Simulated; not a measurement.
# Angle-resolved view of the (110) face of fcc Al (12-atom slab), part 3 of 3

How far below the vacuum do the levels of the (110) face of fcc Al (12-atom slab) lie, and where along the normal do they sit?

From the literature, measured:
- Work function, clean Al(110): 4.28 eV (quoted literature experimental value). Quoted in “Microstructure, Corrosion and Mechanical Properties of TiC Particles/Al-5Mg Composite Fillers for Tungsten Arc Welding of 5083 Aluminum Alloy”, 2019, pmc:6766326.

DFT, PBEsol, plane-wave PAW, default files, scalar-relativistic.

So far, work function, upper face (eV): step 2 (relaxing the atoms) 4.06.

### Step 3. Bands by layer (continued)

The intensity has structure finer than the step of the table below, so its rows give means over 1 eV, whole bins alone (the curve runs from -12.8 to 1.38 eV). Peaks (eV: height): Al K-beta -2.2: 99.9; Al K-beta, E along x -2.2: 96.8; Al K-beta, E along y -2.1: 102; Al K-beta, E along z -0.9: 105; Al L2,3 -3.6: 88.3, -0.8: 97.3, -0.2: 97.5.

Shapes are the site's partial DOS without matrix elements, which overweights lines from ligand s bands. The intensity by emission energy less the core level's binding energy, zero at the Fermi level; means over each step; values in % of the unpolarised maximum:

```tsv
emission energy less the core level's binding energy (eV)	Al K-beta	Al K-beta, E along x	Al K-beta, E along y	Al K-beta, E along z	Al L2,3
-12	3.07	3.09	3.15	2.98	2.97
-11	7.87	7.90	8.02	7.69	16.3
-10	20.2	20.4	20.7	19.4	36.9
-9	33.7	34.2	34.7	32.1	45.6
-8	45.0	45.7	46.7	42.6	52.6
-7	54.3	55.1	56.6	51.2	59.3
-6	62.5	63.4	66.0	58.1	66.7
-5	70.9	71.5	76.4	64.8	75.5
-4	80.3	79.9	85.1	75.9	81.4
-3	91.9	90.8	94.6	90.2	78.9
-2	98.0	94.7	98.4	101	73.2
-1	92.2	90.1	84.1	102	86.3
0	49.9	48.6	43.3	54.6	49.2
```

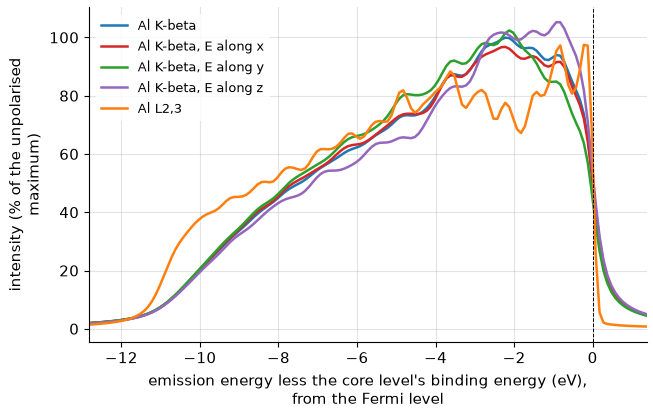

Intensity against emission energy less the core level's binding energy.

Sums over each group's atoms; left-over states aren't shared out by site. Site centres, by row:

```tsv
group	element	shell	occupied states	centre of occupied part (eV)	centre up to the window's top (eV)
layer 1	Al	3s	1.081	-4.355	-3.276
layer 1	Al	3p	1.844	-3.249	-1.781
layer 2	Al	3s	0.931	-4.917	-3.531
layer 2	Al	3p	2.04	-4.211	-3.015
layer 3	Al	3s	0.9265	-4.837	-3.506
layer 3	Al	3p	2.026	-4.348	-3.175
middle	Al	3s	1.862	-4.795	-3.478
middle	Al	3p	4.045	-4.314	-3.13
other layers	Al	3s	6.667	-4.743	-3.444
other layers	Al	3p	14.05	-4.156	-2.921
```

Shapes are the site's partial DOS without matrix elements, which overweights lines from ligand s bands. Emission peaks, by row:

```tsv
line	energy (eV)	height (%)
Al K-beta	-3.55	87.44
Al K-beta	-2.2	100
Al K-beta	-0.9	94.12
Al K-beta, E along x	-3.6	87.08
Al K-beta, E along x	-2.25	96.81
Al K-beta, E along x	-1.5	93.59
Al K-beta, E along x	-0.85	91.81
Al K-beta, E along y	-3.55	92.12
Al K-beta, E along y	-2.75	98.15
Al K-beta, E along y	-2.1	102.4
Al K-beta, E along z	-2.3	101.7
Al K-beta, E along z	-1.5	102.3
Al K-beta, E along z	-0.9	105.5
Al L2,3	-6.15	67.21
Al L2,3	-4.85	82.15
Al L2,3	-3.6	88.57
Al L2,3	-2.8	82
Al L2,3	-2.2	77.68
Al L2,3	-1.45	81.54
Al L2,3	-0.85	97.81
Al L2,3	-0.15	100
```

Recipe: projected DOS times atomic cross section and asymmetry factor (unpolarised light, 90° from the beam), occupied states only, Fermi edge at 77 K, a Lorentzian width of 0.1 eV growing by 0.05 eV per eV of binding energy, and a resolution of 0.35 eV. Each atom is damped by exp[−depth/(λ cos θ)], θ = 45° from the normal, λ from the universal curve. Curves are cut 10 eV under the photon energy, above any shell that the free atom's threshold puts out of reach, or at the lower edge of the window: 11.2 eV at 21.2 eV, 12.8 eV at 60 eV, 12.8 eV at 250 eV, 12.8 eV at 1486.7 eV and 12.8 eV at 5950 eV. Matrix elements of the solid and inelastic losses aren't modelled, nor non-dipole terms, which matter above 3 keV.

How the area divides among the shells (%):

```tsv
shell	21.2 eV	60 eV	250 eV	1486.7 eV	5950 eV
Al 3s	63.0	41.7	51.2	83.6	95.4
Al 3p	37.0	58.3	48.8	16.4	4.6
```

Regions along c: top from 21.6 to 27.6 Å, middle from 13.9 to 17.9 Å.

States with weight above 0.08 nearest the zero at X of the zone, within the window kept, -8.0 to 1.8 eV (levels that the program groups as degenerate share a row):

```tsv
E (eV)	weight, total	weight, top	weight, middle
-7.90	2.00	0.40	0.63
-7.14	2.00	0.43	0.39
-6.17	2.00	0.38	0.42
-4.93	2.00	0.34	0.54
-3.61	2.00	0.38	0.33
-2.15	2.00	0.42	0.45
-0.58	2.00	0.45	0.39
1.09	2.00	0.46	0.37
```

States with weight above 0.08 nearest the zero at Γ of the zone, within the window kept, -8.0 to 1.8 eV (levels that the program groups as degenerate share a row):

```tsv
E (eV)	weight, total	weight, top	weight, middle
-1.53	1.00	0.04	0.44
-1.32	1.00	0.23	0.19
-1.27	1.00	0.24	0.15
-1.19	1.00	0.12	0.07
-0.62	1.00	0.20	0.31
-0.41	1.00	0.19	0.20
-0.02	1.00	0.27	0.16
0.50	1.00	0.20	0.24
0.76	1.00	0.15	0.29
1.15	1.00	0.18	0.23
```

States with weight above 0.08 nearest the zero at Y of the zone, within the window kept, -8.0 to 1.8 eV (levels that the program groups as degenerate share a row):

```tsv
E (eV)	weight, total	weight, top	weight, middle
-6.25	2.00	0.26	0.14
-5.71	2.00	0.40	0.64
-4.97	2.00	0.43	0.37
-4.04	2.00	0.36	0.47
-2.88	2.00	0.39	0.46
-1.20	2.00	0.38	0.34
0.10	2.00	0.44	0.47
1.30	2.00	0.09	0.81
1.56	2.00	0.47	0.36
1.59	2.00	0.27	0.14
```

States with weight above 0.08 nearest the zero at S of the zone, within the window kept, -8.0 to 1.8 eV (levels that the program groups as degenerate share a row):

```tsv
E (eV)	weight, total	weight, top	weight, middle
-3.69	2.00	0.42	0.64
-3.43	2.00	0.37	0.62
-2.98	2.00	0.46	0.38
-2.68	2.00	0.37	0.37
-2.10	2.00	0.39	0.40
-1.73	2.00	0.27	0.62
-1.07	2.00	0.32	0.53
-0.30	2.00	0.52	0.33
0.75	2.00	0.29	0.44
0.94	2.00	0.59	0.17
```

The largest force component on a free atom is 0.070 eV/Å, so the geometry isn't quite at rest for these settings. At the Fermi level the DOS is 5.77 states/eV a cell, and on the broadened curves Al 3p holds 63 % of the total there.

### Step 4. Summary of results

* work function: 4.09 eV

What this shows: The Fermi level of the (110) face of fcc Al (12-atom slab) lies 4.09 eV below the vacuum. No level with weight over 0.3 between −3.0 and 2.3 eV at the labelled points has over 36 % of its weight in the top region and under 6 % in the middle, the test used here for a surface state; levels near these limits can still be surface states of a thicker slab. At 21.2 eV the valence spectrum has its highest listed peaks within 10.8 eV at 0.8 eV (Al 3s), 2.2 eV (Al 3s), 2.8 eV (Al 3s), 3.6 eV (Al 3s) and 4.8 eV (Al 3s). At 1486.7 eV the valence spectrum has its highest listed peaks within 12.4 eV at 0.3 eV (Al 3s), 0.8 eV (Al 3s), 2.2 eV (Al 3s), 2.9 eV (Al 3s) and 3.6 eV (Al 3s). The shell named is the one with most of the intensity, cross sections included, not always the one with most states there. In the main run, from 1486.7 eV towards hard X-rays the Al 3s share grows by 12 points, as its cross section falls more slowly with photon energy than those of the shells it gains on. Against experiment, the work function is 4.09 eV here and 4.28 eV measured (quoted in “Microstructure, Corrosion and Mechanical Properties of TiC Particles/Al-5Mg Composite Fillers for Tungsten Arc Welding of 5083 Aluminum Alloy”, 2019, pmc:6766326), 0.19 eV lower in the calculation.

What the underlying runs cost (PBEsol, Al, 12 atoms, cutoff 420 eV), all on 4 threads of AMD EPYC 7R13 (Zen 3), shared host:

| run | k-mesh | wall time |
| --- | --- | --- |
| relaxation of atoms | 8×10×1 | 30 s |
| SCF, states at listed k-points, fields at the nuclei and DOS | 10×14×1 | 26 s |

[Logs are printed without paths, hosts, clocks, repeated set-up lines and the standing remarks that a program may print on its own settings, such as how far it seeks lower states.]

[Hosts, paths, dates, database ids (printed as entryN), source tags and the programs' standing remarks are cut or masked in the printed files.]

[Maps of the electrostatic potential energy from the program leave out the sawtooth potential of an applied field or a dipole correction, so their vacuum need not be flat; work functions include it.]
